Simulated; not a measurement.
**V_F (0) in a 54-atom cell of LiF (Fm-3m)**

One charge state (0) of a vacancy in LiF (Fm-3m), run in a cell of 54 host atoms with 1 F taken out.

Program: an electronic-structure code. Level of theory: plane-wave PAW DFT, PBEsol; relaxation and single points of a defect supercell. Results are calculated unless marked as measured.

## (1) Starting point

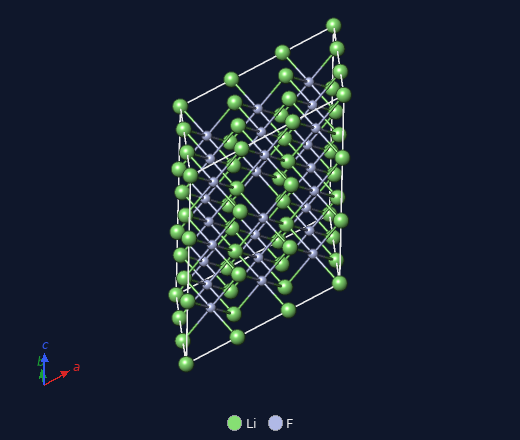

The cell as given, slightly off an axis (lithium green, fluorine light blue). Bonds to atoms that aren't drawn are left out. Some periodic images of atoms are drawn too.

The cell holds 53 atoms: 27 Li and 26 F. Cell: a = 8.499 Å, b = 8.499 Å, c = 8.499 Å, α = 60.0°, β = 60.0°, γ = 60.0°. It derives from LiF (space group Fm-3m). Nearest the centre at fractional (0.500, 0.500, 0.500): Li28 at 2.00 Å, Li32 at 2.00 Å, Li44 at 2.00 Å, Li34 at 2.00 Å, Li50 at 2.00 Å, Li46 at 2.00 Å, F12 at 2.83 Å, F16 at 2.83 Å.

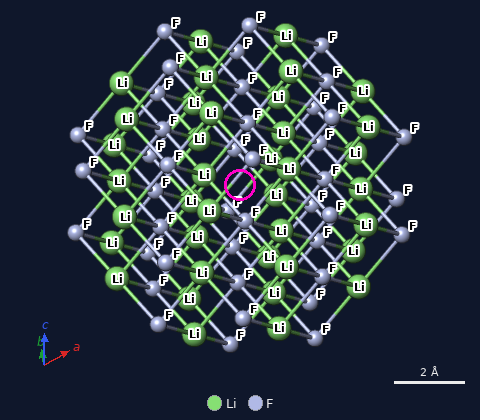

The atoms within 5 Å of the centre. A ring marks the centre wherever it is empty.

As a file:

```xyz
53
Lattice="0.0000 6.0099 6.0099 6.0099 0.0000 6.0099 6.0099 6.0099 0.0000" Properties=species:S:1:pos:R:3 pbc="T T T"
Li    0.0000    0.0000    0.0000
F     2.0033    2.0033    2.0033
Li    2.0033    2.0033    0.0000
F     4.0066    4.0066    2.0033
Li    4.0066    4.0066    0.0000
F     6.0099    6.0099    2.0033
Li    2.0033    0.0000    2.0033
F     4.0066    2.0033    4.0066
Li    4.0066    2.0033    2.0033
F     6.0099    4.0066    4.0066
Li    6.0099    4.0066    2.0033
F     8.0132    6.0099    4.0066
Li    4.0066    0.0000    4.0066
F     6.0099    2.0033    6.0099
Li    6.0099    2.0033    4.0066
F     8.0132    4.0066    6.0099
Li    8.0132    4.0066    4.0066
F    10.0165    6.0099    6.0099
Li    0.0000    2.0033    2.0033
F     2.0033    4.0066    4.0066
Li    2.0033    4.0066    2.0033
F     4.0066    6.0099    4.0066
Li    4.0066    6.0099    2.0033
F     6.0099    8.0132    4.0066
Li    2.0033    2.0033    4.0066
F     4.0066    4.0066    6.0099
Li    4.0066    4.0066    4.0066
Li    6.0099    6.0099    4.0066
F     8.0132    8.0132    6.0099
Li    4.0066    2.0033    6.0099
F     6.0099    4.0066    8.0132
Li    6.0099    4.0066    6.0099
F     8.0132    6.0099    8.0132
Li    8.0132    6.0099    6.0099
F    10.0165    8.0132    8.0132
Li    0.0000    4.0066    4.0066
F     2.0033    6.0099    6.0099
Li    2.0033    6.0099    4.0066
F     4.0066    8.0132    6.0099
Li    4.0066    8.0132    4.0066
F     6.0099   10.0165    6.0099
Li    2.0033    4.0066    6.0099
F     4.0066    6.0099    8.0132
Li    4.0066    6.0099    6.0099
F     6.0099    8.0132    8.0132
Li    6.0099    8.0132    6.0099
F     8.0132   10.0165    8.0132
Li    4.0066    4.0066    8.0132
F     6.0099    6.0099   10.0165
Li    6.0099    6.0099    8.0132
F     8.0132    8.0132   10.0165
Li    8.0132    8.0132    8.0132
F    10.0165   10.0165   10.0165
```

The host's dielectric constants go in as inputs: 2.09 for the electrons alone, 9.46 with the ions, from a response run on this crystal (DFPT, PBEsol) at that run's own cell.

The cell's shortest repeat is 8.5 Å.

Spin is on, and the cell's moment is fixed at 1 μB.

## (2) Relaxing the atoms, PBEsol

Each atom starts 0.05 Å or so off its site in a random direction: a symmetric start keeps its symmetry, and would miss off-centre moves and Jahn–Teller distortions. Forces are taken at one point at (¼, ¼, ¼). The electron count is odd, so at least one spin is unpaired; this run locks the moment at 1 μB.

q0_M1.relax/input.yaml

```yaml
crystal:
  lattice:
    - [0.0, 2.00329385, 2.00329385]
    - [2.00329385, 0.0, 2.00329385]
    - [2.00329385, 2.00329385, 0.0]
  atoms:
    - { symbol: Li, position: [0.0, 0.0, 0.0] }
    - { symbol: F, position: [0.5, 0.5, 0.5] }
  supercell: [3, 3, 3]
  defects: [{ vacancy: 27 }]
basis:
  ecutwfc: 420
  xc_grid: 2
hamiltonian:
  xc: pbesol
  pseudopotentials: { kind: paw, paw: { folder: soft_1 }, xc_functional: pbe }
kpoints:
  mp_grid: { grid: [1, 1, 1], shift: [0.25, 0.25, 0.25] }
magnetization:
  spin_polarized: true
  initial_magnetization: 1
  spin_locking: { lock_magnetization: hard }
scf:
  occupations: { method: fixed }
  max_iter: 80
output:
  forces: true
  charged_corrections: { epsilon: 2.09, static_epsilon: 9.46 }
relax:
  f_tol: 0.02
  max_steps: 80
  random_displacement: { amplitude: 0.05, seed: 1403 }
checkpoint:
  write: "../q0_M1.relax.run"
  compress: false
  write_wavefunctions: true
  write_every: 100000
```

Command:

```bash
$ dft run input.yaml --threads 4 --pin off --max-ram 7536MiB --backend cpu --events-out ev --progress --plain --runs-dir out
```

Numbers of over 12 decimals in the logs are rounded to 6 here.

What it wrote:

```text
[... repeated set-up lines and file paths are left out, and long positions are rounded to six places ...]
Engine: dft, aarch64-unknown-linux-gnu
Pseudopotentials: kind: paw
Pseudopotential: Li, paw, valence charge 3, recommended cutoff 420 eV (normal), soft_1/Li.paw
Pseudopotential: F, paw, valence charge 7, recommended cutoff 420 eV (normal), soft_1/F.paw
Functional definition: PBEsol
  exchange = pbesol_x
  correlation = pbesol_c
Crystal: 53 atoms, lattice volume = 434.138 Å³
Basis set: ecut = 420 eV, 8441 PW (Γ), exchange–correlation on 120×120×120 points (8 copies of the dense FFT grid, shifted against one another)
Bands: 185, of which v1, the nominal top of the filled ones, is band 132 counted from 1 (131 counted from 0)
Symmetry: 1 space group operations
k-points: 1
Non-local potential: Li, projectors of the file, l = 0: 3, l = 1: 2, l = 2: 1
Non-local potential: F, projectors of the file, l = 0: 2, l = 1: 2, l = 2: 1
PAW form: soft (Blöchl's): semilocal exchange-correlation on the pseudo side does not see the compensation charge
PAW frozen core: F, regenerated for the run's functional, and the local potential with it (the file was generated under x = pbe(κ = 0.804, μ = 0.219515), c = pbe(β = 0.066725))
PAW one-centre angular grid: Li, 110 points (default); XC on 64 Gauss nodes
PAW one-centre angular grid: F, 110 points (default); XC on 64 Gauss nodes
Initial density: superposition of atomic densities (chi_scale 0.1, normalization cell, long waves kept (reshape's long-wave potential 0.28 eV rms))
Starting moments: Σ|m| = 1 μB on 53 of 53 sites
Initial wavefunctions: pseudopotential atomic-orbital guess
Functional: x = pbesol(κ = 0.804, μ = 0.123457), c = pbesol(β = 0.046)
SCF iter   1: F=—  HF=-26370.097101 eV  |F-HF|=—  |Δ(HF+E_count)|=         —  Δρ=3.41e-2 (↑3.21e-2 ↓3.41e-2)  dr2=1.14e1  dr2_m=1.01e-1  M=1.000 μB ∫|m|=1.025 μB  β_m=0.30  ethr=3.10e-3  ⟨swp⟩=4.0  Hψ=1181  notcnv=0  defer=90
preconditioner: auto → Resta (q_TF=auto, 2.510 Å⁻¹)  ε∞=2.8  [insulator: Δε(μ)=3.832 eV  Ē_g=19.431 eV  n_scr=112 (ndim 8)  ℏωp=25.8 eV  f_vac=0.000  ε∞_Penn≈2.8]
spin=Collinear: Resta preconditioning applied to the charge; magnetization (m = ρ↑ − ρ↓) channel mixes plain (no charge-response kernel on spin).
SCF iter   2: F=—  HF=-26370.392695 eV  |F-HF|=—  |Δ(HF+E_count)|=   2.96e-1  Δρ=2.26e-2 (↑2.06e-2 ↓2.26e-2)  dr2=4.77e0  dr2_m=5.42e-2  M=1.000 μB ∫|m|=1.035 μB  β_m=0.53  ethr=3.10e-3  ⟨swp⟩=2.0  Hψ=392  notcnv=0  defer=101
SCF iter   3: F=—  HF=-26371.848519 eV  |F-HF|=—  |Δ(HF+E_count)|=    1.46e0  Δρ=7.02e-3 (↑6.67e-3 ↓7.02e-3)  dr2=5.70e-1  dr2_m=3.76e-3  M=1.000 μB ∫|m|=1.031 μB  β_m=0.61  ethr=1.81e-3  ⟨swp⟩=3.0  Hψ=420  notcnv=0  defer=100
SCF iter   4: F=—  HF=-26371.911021 eV  |F-HF|=—  |Δ(HF+E_count)|=   6.25e-2  Δρ=1.21e-3 (↑1.10e-3 ↓1.21e-3)  dr2=1.20e-2  dr2_m=2.95e-4  M=1.000 μB ∫|m|=1.017 μB  β_m=0.80  ethr=2.17e-4  ⟨swp⟩=3.0  Hψ=589  notcnv=0  defer=103
SCF iter   5: F=—  HF=-26371.941966 eV  |F-HF|=—  |Δ(HF+E_count)|=   3.09e-2  Δρ=3.69e-4 (↑3.69e-4 ↓3.64e-4)  dr2=1.30e-3  dr2_m=4.41e-6  M=1.000 μB ∫|m|=1.014 μB  β_m=0.72  ethr=4.56e-6  ⟨swp⟩=3.0  Hψ=486  notcnv=0  defer=103
SCF iter   6: F=—  HF=-26371.941989 eV  |F-HF|=—  |Δ(HF+E_count)|=   2.26e-5  Δρ=1.04e-4 (↑1.04e-4 ↓1.04e-4)  dr2=1.14e-4  dr2_m=1.08e-6  M=1.000 μB ∫|m|=1.014 μB  β_m=0.70  ethr=4.94e-7  ⟨swp⟩=2.5  Hψ=513  notcnv=0  defer=103
SCF iter   7: F=—  HF=-26371.941981 eV  |F-HF|=—  |Δ(HF+E_count)|=   8.31e-6  Δρ=2.26e-5 (↑2.26e-5 ↓2.03e-5)  dr2=7.50e-6  dr2_m=1.22e-7  M=1.000 μB ∫|m|=1.014 μB  β_m=0.84  ethr=3.80e-9  ⟨swp⟩=2.0  Hψ=1129  notcnv=0
SCF iter   8: F=-26371.941985 eV  HF=-26371.941985 eV  |F-HF|=3.58e-7  |Δ(HF+E_count)|=   4.36e-6  Δρ=7.52e-6 (↑7.52e-6 ↓7.42e-6)  dr2=7.36e-7  dr2_m=1.87e-9  M=1.000 μB ∫|m|=1.014 μB  ethr=2.85e-9  ⟨swp⟩=3.0  Hψ=679  notcnv=0
SCF 1 converged in 8 iterations: F = -26371.941985 eV  dr2 = 7.36e-7
  greatest PAW one-centre occupation: 1.000 electrons in one spin orbital (limit 2), on the Li atom at site 51 (counted from 0), in its partial waves of l = 0
relax step   1: F+E_penalty+E_count = -26371.94198461 eV  Δ(F+E_penalty+E_count) = +0.000e0 eV  max|allowed force component| = 4.225e-1 eV/Å  Δτ_max = 0.0000 Å  (8 SCF iters, dr2 threshold 1.00e-5 eV, accepted)
[... the SCF cycles and remarks between the steps are left out from here to the last step ...]
relax step   2: F+E_penalty+E_count = -26372.13555235 eV  Δ(F+E_penalty+E_count) = -1.936e-1 eV  max|allowed force component| = 2.661e-1 eV/Å  Δτ_max = 0.0383 Å  (6 SCF iters, dr2 threshold 1.12e-5 eV, accepted)
relax step   3: F+E_penalty+E_count = -26372.29924107 eV  Δ(F+E_penalty+E_count) = -1.637e-1 eV  max|allowed force component| = 1.274e-2 eV/Å  Δτ_max = 0.0632 Å  (6 SCF iters, dr2 threshold 4.43e-6 eV, accepted)
iter 1 solved again at ethr=3.37e-10 eV; its pass at ethr=3.10e-3 eV (dr2=8.86e-7 eV) is discarded
SCF iter   1: F=—  HF=-26372.299241 eV  |F-HF|=—  |Δ(HF+E_count)|=         —  Δρ=9.13e-6 (↑9.13e-6 ↓9.08e-6)  dr2=8.87e-7  dr2_m=1.52e-9  M=1.000 μB ∫|m|=1.013 μB  β_m=0.30  ethr=3.37e-10  ⟨swp⟩=1.0  Hψ=895  notcnv=0  defer=89
SCF iter   2: F=—  HF=-26372.299241 eV  |F-HF|=—  |Δ(HF+E_count)|=   8.36e-8  Δρ=4.20e-6 (↑4.20e-6 ↓4.19e-6)  dr2=2.46e-7  dr2_m=9.31e-10  M=1.000 μB ∫|m|=1.013 μB  β_m=0.42  ethr=3.37e-10  ⟨swp⟩=2.0  Hψ=405  notcnv=0  defer=89
iter 3 did not close the SCF: its close was put off for a magnetic moment that had not settled (scf_convergence_deferred on its scf_iter line)
SCF iter   3: F=-26372.299241 eV  HF=-26372.299241 eV  |F-HF|=2.62e-8  |Δ(HF+E_count)|=   6.43e-8  Δρ=1.84e-6 (↑1.81e-6 ↓1.84e-6)  dr2=6.16e-8  dr2_m=2.98e-10  M=1.000 μB ∫|m|=1.013 μB  β_m=0.71  ethr=3.80e-11  ⟨swp⟩=3.0  Hψ=798  notcnv=0
SCF iter   4: F=-26372.299241 eV  HF=-26372.299241 eV  |F-HF|=7.82e-10  |Δ(HF+E_count)|=   3.48e-8  Δρ=3.40e-7 (↑3.40e-7 ↓3.39e-7)  dr2=1.21e-9  dr2_m=3.00e-12  M=1.000 μB ∫|m|=1.013 μB  ethr=2.34e-11  ⟨swp⟩=1.0  Hψ=813  notcnv=0
SCF 4 converged in 4 iterations: F = -26372.299241 eV  dr2 = 1.21e-9
relax step   4: F+E_penalty+E_count = -26372.29924145 eV  Δ(F+E_penalty+E_count) = -3.867e-7 eV  max|allowed force component| = 1.268e-2 eV/Å  Δτ_max = 0.0000 Å  (4 SCF iters, accepted)
NSCF: frozen V_eff on 1 k-points
the band table was solved once a step of the walk had ended and its energy, with any forces and stress, was formed, with the checks that follow a solve (1800 applications of the Hamiltonian). They found nothing against the state; [...]
SCF converged after 4 iterations
Magnetization: 1.0000 μB (132.0000 up, 131.0000 down)
Absolute magnetization: 1.0131 μB (∫|ρ↑−ρ↓|, with the PAW one-centre terms)
Spin contamination: 0.0009 ħ² per cell (⟨S²⟩ above its minimum at these occupations)
Per-site moments (μB) at R_I (Å): [(3.274889215490401e-5, 0.824813), (3.176368154326194e-5, 0.825618), (0.000622478, 0.822921), [... 50 left out ...]
Free energy (F): -26372.299241 eV
Harris-Foulkes:  -26372.299241 eV  (|F-HF|=7.82e-10)
Internal energy: -26372.299241 eV  (E = F + TS)
E sigma→0 (E₀):  -26372.299241 eV
Fermi energy:    6.716992 (↑ 6.716992, ↓ 0.773529) eV
--- Per-component energies (eV) ---
  E_band       = -3145.770475
  E_kinetic    = 5625.908659
  E_local      = -17517.519563  (includes V_loc(G=0)·N_el)
  E_nonlocal   = 1752.566251
  E_hartree    = 6114.541482
  E_xc         = -2241.181851
  E_vxc        = -2895.396180  (∫ρ·V_xc dr)
  E_paw        = -5766.367910  (= ΣΔE_a)
  E_vpaw       = -2340.436721  (= ΣTr[D̂ρ^β])
  E_aug_tail   = 0.025809  (compensation charges beyond the density's cutoff)
  E_ewald      = -14341.375627
  E_core_change = 1.103509  (= ΣΔE_core)
  E_smearing   = -0.000000  (= −TS)
  E_closure    = 0.000000  (closes the sum)
  Σ components = -26372.299241   (vs F -26372.299241, Δ=0.00e0)
--- Forces (eV/Å), atoms counted from 1 ---
  atom   1  Li    -0.00369620    -0.00082614    -0.00201051
  atom   2  F     -0.00526395    -0.00346098     0.00528207
  [... 7 atoms left out ...]
  atom  10  F     -0.00354349    -0.00016443    -0.00491105
  [... 1 atom left out ...]
  atom  12  F      0.00677739    -0.00038419    -0.00442419
  [... 11 atoms left out ...]
  atom  24  F      0.00198246     0.00284331    -0.00216528
  [... 3 atoms left out ...]
  atom  28  Li     0.00064142    -0.00604891    -0.00812553
  [... 2 atoms left out ...]
  atom  31  F     -0.00060657    -0.00051716    -0.00287033
  atom  32  Li     0.00112618    -0.00344727     0.00096053
  [... 1 atom left out ...]
  atom  34  Li     0.00549502     0.00279893     0.00026094
  [... 9 atoms left out ...]
  atom  44  Li    -0.01268479    -0.00361440     0.00042354
  [... 1 atom left out ...]
  atom  46  Li     0.00632082     0.00947990     0.00320881
  [... 3 atoms left out ...]
  atom  50  Li     0.01019000    -0.00010383     0.00919933
  [... 3 atoms left out ...]
  max |Σ_I F_I| component: 7.37e-6 eV/Å
--- Band table (eV) ---
  k-point 0 ↑: bands = ["-39.3616", "-39.3319", "-39.3245", "-39.3194", [... 177 left out ...] "18.2213", "18.2222", "18.5551", "18.6902"]
  k-point 0 ↓: bands = ["-39.3591", "-39.3293", "-39.3233", "-39.3177", [... 177 left out ...] "18.3361", "18.3369", "18.6989", "18.8499"]
--- Relaxed structure (4 steps of the walk, 4 accepted, 0 SCFs on fresh bases) ---
  F+E_penalty+E_count = -26372.29924145 eV   max|allowed force component| = 1.268e-2 eV/Å
  atoms:
    - { symbol: Li, position: [0.000187, 6.510153409042919e-5, -0.000175] }
    - { symbol: F, position: [0.166760, 0.166382, 0.166420] }
    [... 7 atoms left out ...]
    - { symbol: F, position: [0.166058, 0.499937, 0.499576] }
    [... 1 atom left out ...]
    - { symbol: F, position: [0.166205, 0.499783, 0.833847] }
    [... 11 atoms left out ...]
    - { symbol: F, position: [0.500346, 0.165554, 0.833946] }
    [... 3 atoms left out ...]
    - { symbol: Li, position: [0.330109, 0.329401, 0.669966] }
    [... 2 atoms left out ...]
    - { symbol: F, position: [0.500409, 0.834340, 0.165145] }
    - { symbol: Li, position: [0.329726, 0.670229, 0.329204] }
    [... 1 atom left out ...]
    - { symbol: Li, position: [0.329924, 0.670330, 0.669935] }
    [... 9 atoms left out ...]
    - { symbol: Li, position: [0.670349, 0.329617, 0.329538] }
    [... 1 atom left out ...]
    - { symbol: Li, position: [0.670696, 0.329537, 0.669896] }
    [... 3 atoms left out ...]
    - { symbol: Li, position: [0.671075, 0.669878, 0.329077] }
    [... 3 atoms left out ...]
```

The job ended after 30 s (4 threads of Arm Neoverse V1, shared host; peak memory 1.2 GiB).

Relaxation path:

| step | energy less that of the first step (eV) | largest force component (eV/Å) |
| --- | --- | --- |
| 1 | 0.0000 | 0.4225 |
| 2 | -0.1936 | 0.2661 |
| 3 | -0.3573 | 0.0127 |
| 4 | -0.3573 | 0.0127 |

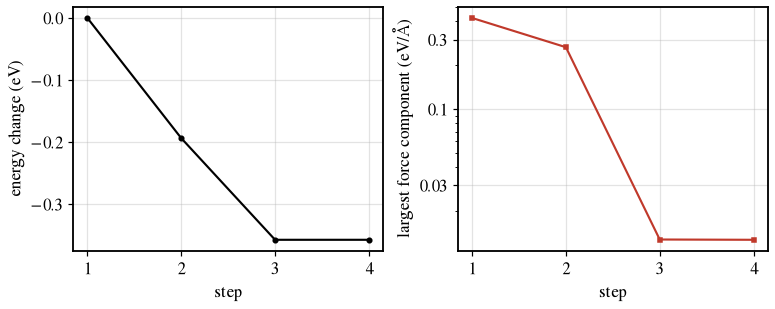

Energy and largest force along the relaxation.

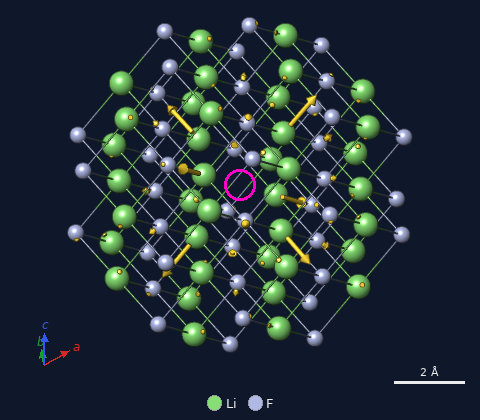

Displacements in the relaxation from the typed sites near the centre, exaggerated, the mean shift taken out; the longest in the cell stands for 0.05 Å. A ring marks the centre wherever it is empty.

The atoms that moved most (Å, from the sites as typed, ahead of the random displacement, the mean shift of all atoms taken out):

| atom | dx | dy | dz | length |
| --- | --- | --- | --- | --- |
| Li32 | -0.001 | -0.046 | -0.001 | 0.046 |
| Li50 | -0.004 | 0.001 | 0.045 | 0.045 |
| Li34 | 0.044 | -0.001 | 0.000 | 0.044 |
| Li28 | -0.001 | 0.001 | -0.044 | 0.044 |
| Li46 | -0.001 | 0.044 | 0.000 | 0.044 |
| Li44 | -0.042 | 0.000 | -0.001 | 0.042 |
| F45 | 0.001 | 0.008 | 0.008 | 0.011 |
| F22 | -0.007 | 0.001 | -0.008 | 0.010 |

The largest force component ends at 0.0127 eV/Å, within the tolerance of 0.02 eV/Å. The energy fell by 0.36 eV, counted from the randomly displaced start.

Neighbours of the ideal centre at the end:

| atom | distance (Å) |
| --- | --- |
| Li34 | 2.045 |
| Li28 | 2.046 |
| Li46 | 2.047 |
| Li44 | 2.048 |
| Li50 | 2.049 |
| Li32 | 2.050 |
| F12 | 2.837 |
| F33 | 2.839 |
| F29 | 2.840 |
| F10 | 2.840 |
| F24 | 2.840 |
| F16 | 2.841 |
| F39 | 2.842 |
| F26 | 2.843 |
| F31 | 2.844 |
| F22 | 2.845 |

[end of part 1 of 2]

[Logs are printed without paths, hosts, clocks, repeated set-up lines and the standing remarks that a program may print on its own settings, such as how far it seeks lower states.]

[Hosts, paths, dates, database ids (printed as entryN), source tags and the programs' standing remarks are cut or masked in the printed files.]

[A defect's name tells the site on which it was built; relaxed atoms can leave that site.]

[For some hosts the program warned that the k-mesh of the response run may be too coarse for force constants and the static dielectric constant; such warnings are not shown here.]
